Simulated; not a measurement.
# Quasi-harmonic thermodynamics of BeS (F-43m), part 2 of 2

Aim: the lattice, expansion, heat capacity and bulk modulus of BeS as it warms.

Measurements to reproduce:
- heat capacity C_P per formula unit 34.2 J/mol/K and bulk modulus 105 GPa near room temperature (given in “High-Throughput Prediction of Finite-Temperature Properties using the Quasi-Harmonic Approximation”, 2016, arXiv:1603.06924)

DFT PBE+D3(BJ), scalar-relativistic, plane waves, PAW.

So far. Step 2 (A first coarse run): The start is under -2.0 GPa at this level and looks like an insulator or semiconductor on this mesh. Step 4 (Relaxing to small residual forces and stress): The residual pressure is 0.0098 GPa, small enough for phonons. The relaxed cell has a = 4.816 Å (conventional setting).

The database entry behind the starting cell differs from later determinations by our own check (0.1 to 0.3 % short, probably kX units), so it need not match the best structure at ambient conditions.

## 5. The quasi-harmonic study

Thermal expansion follows from how the free energy of the vibrations (and of the electrons in a metal) changes with strain, so the program makes strained cells, their phonons and a fit in one run.

The input, input.yaml:

```yaml
crystal:
  lattice:
    - [0.0, 2.4079012908, 2.4079012908]
    - [2.4079012908, 0.0, 2.4079012908]
    - [2.4079012908, 2.4079012908, 0.0]
  atoms:
    - { symbol: Be, position: [0.0, 0.0, 0.0] }
    - { symbol: S, position: [0.25, 0.25, 0.25] }
kpoints:
  mp_grid: { grid: [8, 8, 8] }
hamiltonian:
  xc: pbe
  dispersion: d3bj
scf:
  occupations: { method: fixed }
output:
  eigenvalues: true
phonons:
  method: dfpt
  qmesh: [4, 4, 4]
  temperatures: { t_max: 800.0, t_step: 50 }
  thermal_expansion: {}
```

Command:

```sh
dft run input.yaml --threads 4 --pin off --max-ram 8192MiB --backend cpu --events-out ev --progress --plain --runs-dir out
```

Numbers of over 12 decimals in the logs are rounded to 6 here.

The log of the run:

```text
Warning: phonons: the dynamical matrix that this run interpolates holds no multipole term above the dipole-dipole one, and a site of this crystal is no centre of inversion, so its interpolated transverse optical and acoustic branches and sound speeds can stay off near Gamma, and the density of states and the thermodynamics with them. What a run solves at a wave vector of phonons.qpoints, Gamma apart, where the deck admits one, is free of this, and under fd what a larger phonons.supercell samples
[...]
Crystal: 2 atoms, lattice volume = 27.922 Å³
Basis set: ecut = 487.2 eV, 701 PW (Γ), exchange–correlation on 50×50×50 points (8 copies of the dense FFT grid, shifted against one another)
Bands: 8, of which v1, the nominal top of the filled ones, is band 4 counted from 1 (3 counted from 0)
Symmetry: 24 space group operations
[...]
k-points: 29 of 512 (time reversal used)
[...]
SCF iter   1: F=—  HF=-997.570750 eV  |F-HF|=—  |Δ(HF+E_count)|=         —  Δρ=8.75e-4  dr2=2.22e-4  ethr=1.77e-3  ⟨swp⟩=4.4  Hψ=1672  notcnv=0  defer=44
[...]
SCF iter   8: F=-997.570221 eV  HF=-997.570221 eV  |F-HF|=9.09e-13  |Δ(HF+E_count)|=  6.14e-12  Δρ=5.75e-8  dr2=1.20e-12  ethr=1.00e-12  ⟨swp⟩=7.0  Hψ=1312  notcnv=0
SCF 1 converged in 8 iterations: F = -997.570221 eV  dr2 = 1.20e-12
[...]
relax step   1: F+E_penalty+E_count = -997.57022090 eV  Δ(F+E_penalty+E_count) = +0.000e0 eV  max|allowed force component| = 1.688e-16 eV/Å  Δτ_max = 0.0000 Å  (8 SCF iters, accepted)
SCF converged after 8 iterations
Free energy (F): -997.570221 eV
[...]
Internal energy: -997.570221 eV  (E = F + TS)
E sigma→0 (E₀):  -997.570221 eV
Fermi energy:    5.586986 eV
[...]
--- Stress (GPa, compression-positive) ---
        0.010315      -0.000000      -0.000000
        0.000000       0.010315       0.000000
       -0.000000       0.000000       0.010315
  P = ⅓ Tr σ = 0.0103 GPa (0.103 kbar)
--- Band table (eV; the first three rows and the last of 29) ---
[...]
── thermal expansion: 3 new cells, 3 in all ──
thermal expansion: variable-cell relaxation of cell 1
thermal expansion: relaxation of cell 1
thermal expansion: relaxation of cell 2
thermal expansion: relaxation of cell 3
── thermal expansion: 2 new cells, 5 in all ──
thermal expansion: relaxation of cell 4
thermal expansion: lower-state search of cell 4
thermal expansion: phonons of cell 4
thermal expansion: relaxation of cell 5
thermal expansion: phonons of cell 5
── thermal expansion: 5 new cells, 10 in all ──
thermal expansion: relaxation of cell 6
thermal expansion: relaxation of cell 7
thermal expansion: relaxation of cell 8
thermal expansion: relaxation of cell 9
thermal expansion: relaxation of cell 10
thermal expansion: phonons of cell 6
thermal expansion: phonons of cell 7
--- Relaxed structure (1 steps of the walk, 1 accepted, 0 SCFs on fresh bases) ---
  F+E_penalty+E_count = -997.57022090 eV   max|allowed force component| = 1.688e-16 eV/Å
  atoms:
    - { symbol: Be, position: [0.0, 0.0, 0.0] }
    - { symbol: S, position: [0.25, 0.25, 0.25] }
--- Thermal expansion: 10 cells in 3 rounds, 0 GPa ---
  no lower state was reached at cell 4
  without vibrations: a 3.40540, b 3.40540, c 3.40540 Å, V 27.9248 Å³, B 99.99 GPa
  at 0 K: a 3.41718, b 3.41718, c 3.41718 Å, V 28.2157 Å³, B 97.54 GPa
  zero-point expansion: a +0.346, b +0.346, c +0.346, V +1.041 %
      T/K        a/Å        b/Å        c/Å       V/Å³ | expansion of a, b, c, V (1e-6/K)   | that of V in the mean from 25 °C | C_P, C_V (J/mol K of the cell) | B_T, B_S (GPa)
     0.00    3.41718    3.41718    3.41718    28.2157 |    0.00    0.00    0.00    0.00 |    7.09 |     0.000     0.000 |    97.54    97.54
   100.00    3.41725    3.41725    3.41725    28.2173 |    0.73    0.73    0.73    2.19 |   10.39 |    10.686    10.685 |    97.47    97.48
   200.00    3.41797    3.41797    3.41797    28.2350 |    3.60    3.60    3.60   10.80 |   14.58 |    26.279    26.240 |    96.95    97.10
   298.15    3.41960    3.41960    3.41960    28.2755 |    5.94    5.94    5.94   17.82 |       - |    35.860    35.705 |    96.06    96.48
   350.00    3.42073    3.42073    3.42073    28.3035 |    6.77    6.77    6.77   20.32 |   19.14 |    39.038    38.803 |    95.52    96.10
   450.00    3.42325    3.42325    3.42325    28.3661 |    7.86    7.86    7.86   23.59 |   21.11 |    43.027    42.623 |    94.42    95.32
   550.00    3.42607    3.42607    3.42607    28.4363 |    8.57    8.57    8.57   25.70 |   22.59 |    45.409    44.829 |    93.28    94.48
   650.00    3.42909    3.42909    3.42909    28.5117 |    9.06    9.06    9.06   27.18 |   23.74 |    46.951    46.192 |    92.10    93.62
   750.00    3.43227    3.43227    3.43227    28.5910 |    9.44    9.44    9.44   28.32 |   24.69 |    48.024    47.083 |    90.91    92.73
   800.00    3.43390    3.43390    3.43390    28.6318 |    9.60    9.60    9.60   28.81 |   25.11 |    48.450    47.416 |    90.31    92.28
  the static fit leaves 0.000 meV an atom of the energies and, of the stresses, 0.000 GPa of each cell's largest along a strain (root mean squares over the cells), whose Pulay part it has at -0.004 GPa
  vibrations' free energy: its fit passes through its cells
  the electrons' free energy at temperature is not in it: every band gap is over 0.83 eV
  free energies summed between the sampled wave vectors
  estimated error of the fitted expansion in any direction: up to 0.035e-6/K, at 800 K, with few degrees of freedom (an estimate, not a bound: it was exceeded on models of known expansion)
  the energies and the vibrations are of d3bj (s6 = 1.0, s8 = 0.7875, a1 = 0.4289, a2_bohr = 4.4407) at the weights and the pressure of the crystal at rest
  by sums over the sampled wave vectors an expansion of the volume parts by up to 0.45e-6/K
  by a static energy of one degree less an expansion of the volume parts by up to 0.01e-6/K
  band gaps on the cells' k-points are 2.989 to 3.175 eV
```

Wall time 2.4 min (4 threads of Arm Neoverse V2, shared host); peak memory 0.7 GiB.

This step gave:

```
pressure                                         : 0.01032 GPa
volume expansion coefficient at 298 K            : 17.82 1e-6/K
C_P at 298 K                                     : 17.93 J/mol-atom/K
entropy at 298 K                                 : 14.84 J/mol-atom/K
isothermal bulk modulus at 298 K                 : 96.06 GPa
Grüneisen parameter at 298 K                     : 0.8165
volume at 298 K                                  : 14.14 Å³/atom
principal linear expansion coefficients at 298 K : 5.941, 5.941, 5.941 1e-6/K
```

Strained cells of the study; zero-point energy where phonons were solved; the pressures are stresses at a fixed cutoff and can carry an offset from the finite basis. Expansion cells, by row:

| cell | \|a\| (Å) | \|b\| (Å) | \|c\| (Å) | V (Å³/atom) | E - E_lowest (meV/atom) | pressure, compression positive (GPa) | gap (eV) | zero-point energy (meV/atom) |
| --- | --- | --- | --- | --- | --- | --- | --- | --- |
| 1 | 3.405 | 3.405 | 3.405 | 13.96 | 0 | 0.006 | 3.061 | - |
| 2 | 3.433 | 3.433 | 3.433 | 14.3 | 2.433 | -2.279 | 3.116 | - |
| 3 | 3.378 | 3.378 | 3.378 | 13.63 | 2.546 | 2.507 | 3.004 | - |
| 4 | 3.406 | 3.406 | 3.406 | 13.96 | 0 | -0.021 | 3.062 | 77.4 |
| 5 | 3.423 | 3.423 | 3.423 | 14.18 | 0.988 | -1.474 | 3.096 | 76.06 |
| 6 | 3.431 | 3.431 | 3.431 | 14.29 | 2.243 | -2.192 | 3.113 | 75.37 |
| 7 | 3.444 | 3.444 | 3.444 | 14.45 | 4.989 | -3.209 | 3.138 | 74.36 |
| 8 | 3.372 | 3.372 | 3.372 | 13.55 | 3.925 | 3.142 | 2.989 | - |
| 9 | 3.389 | 3.389 | 3.389 | 13.76 | 0.961 | 1.517 | 3.026 | - |
| 10 | 3.464 | 3.464 | 3.464 | 14.7 | 11.08 | -4.651 | 3.175 | - |

Quasi-harmonic; a, b, c are the run's own cell vectors. Expansion, by row:

| T (K) | a (Å) | b (Å) | c (Å) | alpha (deg) | beta (deg) | gamma (deg) | cell volume (Å³/cell) | alpha_a (1e-6/K) | alpha_b (1e-6/K) | alpha_c (1e-6/K) | alpha_V (1e-6/K) | C_P (J/mol-atom/K) | C_V (J/mol-atom/K) | S (J/mol-atom/K) | B_T (GPa) | B_S (GPa) | Grueneisen | extrapolation | fit error (1e-6/K) |
| --- | --- | --- | --- | --- | --- | --- | --- | --- | --- | --- | --- | --- | --- | --- | --- | --- | --- | --- | --- |
| 0 | 3.417 | 3.417 | 3.417 | 60 | 60 | 60 | 28.22 | 0 | 0 | 0 | 0 | 0 | 0 | 0 | 97.54 | 97.54 | - | 0 | 0 |
| 50 | 3.417 | 3.417 | 3.417 | 60 | 60 | 60 | 28.22 | 0.1 | 0.1 | 0.1 | 0.3 | 1.136 | 1.136 | 0.346 | 97.53 | 97.53 | 0.218 | 0 | 0 |
| 100 | 3.417 | 3.417 | 3.417 | 60 | 60 | 60 | 28.22 | 0.73 | 0.73 | 0.73 | 2.19 | 5.343 | 5.343 | 2.373 | 97.47 | 97.48 | 0.339 | 0 | 0 |
| 150 | 3.417 | 3.417 | 3.417 | 60 | 60 | 60 | 28.22 | 2.06 | 2.06 | 2.06 | 6.19 | 9.547 | 9.542 | 5.349 | 97.28 | 97.33 | 0.536 | 0 | 0 |
| 200 | 3.418 | 3.418 | 3.418 | 60 | 60 | 60 | 28.23 | 3.6 | 3.6 | 3.6 | 10.8 | 13.14 | 13.12 | 8.606 | 96.95 | 97.1 | 0.678 | 0 | 0.01 |
| 250 | 3.419 | 3.419 | 3.419 | 60 | 60 | 60 | 28.25 | 4.93 | 4.93 | 4.93 | 14.79 | 15.93 | 15.88 | 11.85 | 96.53 | 96.8 | 0.765 | 0 | 0.01 |
| 298.1 | 3.42 | 3.42 | 3.42 | 60 | 60 | 60 | 28.28 | 5.94 | 5.94 | 5.94 | 17.82 | 17.93 | 17.85 | 14.84 | 96.06 | 96.48 | 0.816 | 0 | 0.01 |
| 300 | 3.42 | 3.42 | 3.42 | 60 | 60 | 60 | 28.28 | 5.97 | 5.97 | 5.97 | 17.92 | 18 | 17.92 | 14.95 | 96.04 | 96.47 | 0.818 | 0 | 0.01 |
| 350 | 3.421 | 3.421 | 3.421 | 60 | 60 | 60 | 28.3 | 6.77 | 6.77 | 6.77 | 20.32 | 19.52 | 19.4 | 17.84 | 95.52 | 96.1 | 0.852 | 0 | 0.01 |
| 400 | 3.422 | 3.422 | 3.422 | 60 | 60 | 60 | 28.33 | 7.38 | 7.38 | 7.38 | 22.15 | 20.65 | 20.49 | 20.53 | 94.98 | 95.72 | 0.876 | 0 | 0.01 |
| 450 | 3.423 | 3.423 | 3.423 | 60 | 60 | 60 | 28.37 | 7.86 | 7.86 | 7.86 | 23.59 | 21.51 | 21.31 | 23.01 | 94.42 | 95.32 | 0.893 | 0 | 0.01 |
| 500 | 3.425 | 3.425 | 3.425 | 60 | 60 | 60 | 28.4 | 8.25 | 8.25 | 8.25 | 24.75 | 22.18 | 21.93 | 25.31 | 93.85 | 94.91 | 0.906 | 0 | 0.01 |
| 550 | 3.426 | 3.426 | 3.426 | 60 | 60 | 60 | 28.44 | 8.57 | 8.57 | 8.57 | 25.7 | 22.7 | 22.41 | 27.45 | 93.28 | 94.48 | 0.916 | 0 | 0.01 |
| 600 | 3.428 | 3.428 | 3.428 | 60 | 60 | 60 | 28.47 | 8.83 | 8.83 | 8.83 | 26.49 | 23.13 | 22.79 | 29.45 | 92.69 | 94.05 | 0.924 | 0 | 0.01 |
| 650 | 3.429 | 3.429 | 3.429 | 60 | 60 | 60 | 28.51 | 9.06 | 9.06 | 9.06 | 27.18 | 23.48 | 23.1 | 31.31 | 92.1 | 93.62 | 0.931 | 0 | 0.01 |
| 700 | 3.431 | 3.431 | 3.431 | 60 | 60 | 60 | 28.55 | 9.26 | 9.26 | 9.26 | 27.78 | 23.77 | 23.34 | 33.06 | 91.51 | 93.17 | 0.936 | 0 | 0.02 |
| 750 | 3.432 | 3.432 | 3.432 | 60 | 60 | 60 | 28.59 | 9.44 | 9.44 | 9.44 | 28.32 | 24.01 | 23.54 | 34.71 | 90.91 | 92.73 | 0.941 | 0 | 0.02 |
| 800 | 3.434 | 3.434 | 3.434 | 60 | 60 | 60 | 28.63 | 9.6 | 9.6 | 9.6 | 28.81 | 24.23 | 23.71 | 36.27 | 90.31 | 92.28 | 0.946 | 0 | 0.03 |

Expansion coefficient against temperature; values in 1e-6/K:

| temperature (K) | volume | principal 1 |
| --- | --- | --- |
| 0 | 0 | 0 |
| 50 | 0.3 | 0.1 |
| 100 | 2.19 | 0.73 |
| 150 | 6.19 | 2.06 |
| 200 | 10.8 | 3.6 |
| 250 | 14.8 | 4.93 |
| 298 | 17.8 | 5.94 |
| 300 | 17.9 | 5.97 |
| 350 | 20.3 | 6.77 |
| 400 | 22.1 | 7.38 |
| 450 | 23.6 | 7.86 |
| 500 | 24.8 | 8.25 |
| 550 | 25.7 | 8.57 |
| 600 | 26.5 | 8.83 |
| 650 | 27.2 | 9.06 |
| 700 | 27.8 | 9.26 |
| 750 | 28.3 | 9.44 |
| 800 | 28.8 | 9.6 |

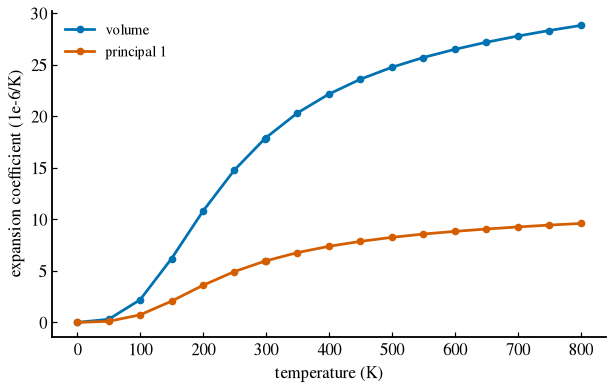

Expansion coefficient against temperature.

At 298 K the volume expansion is 17.8 × 10⁻⁶/K and B_T is 96.1 GPa. The program raised the cutoff to 487.2 eV by itself: with no cutoff typed, the study takes about 1.16 times the default for its relaxations and scales it with the volume for the phonons.

## 6. What came out

```
settings of these figures                        : PBE+D3(BJ), 487.2 eV, k 8×8×8, q 4×4×4
volume expansion coefficient at 298 K            : 17.82 1e-6/K
C_P at 298 K                                     : 17.93 J/mol-atom/K
entropy at 298 K                                 : 14.84 J/mol-atom/K
isothermal bulk modulus at 298 K                 : 96.06 GPa
Grüneisen parameter at 298 K                     : 0.8165
volume at 298 K                                  : 14.14 Å³/atom
principal linear expansion coefficients at 298 K : 5.941, 5.941, 5.941 1e-6/K
```

What this shows: Near room temperature BeS expands by 17.8 × 10⁻⁶/K in volume by PBE+D3(BJ), with C_P = 17.9 J/(mol K) per mole of atoms and B_T = 96.1 GPa. C_P at room temperature is 72 % of the classical 3R an atom, so the stiffest modes are still partly frozen out. A measured bulk modulus near room temperature is 105 GPa (arXiv:1603.06924); the calculated 96.1 GPa differs by -9 %. The table does not say whether its value is isothermal or adiabatic. A measured heat capacity per formula unit near room temperature is 34.2 J/mol/K (arXiv:1603.06924); the calculated 35.9 J/mol/K differs by +5 %. The interpolation has no quadrupole term, so branches near the zone centre are less sure, since this crystal has sites that are not centres of inversion. The dispersion term is taken with its C6 weights frozen at the crystal at rest, in the force constants and, in the expansion study, in the energies too.

[Logs are printed without paths, hosts, clocks, repeated set-up lines and the standing remarks that a program may print on its own settings, such as how far it seeks lower states.]

[Hosts, paths, dates, database ids (printed as entryN), source tags and the programs' standing remarks are cut or masked in the printed files.]

[A step with changed settings may run another functional than the one named; its input shows which.]
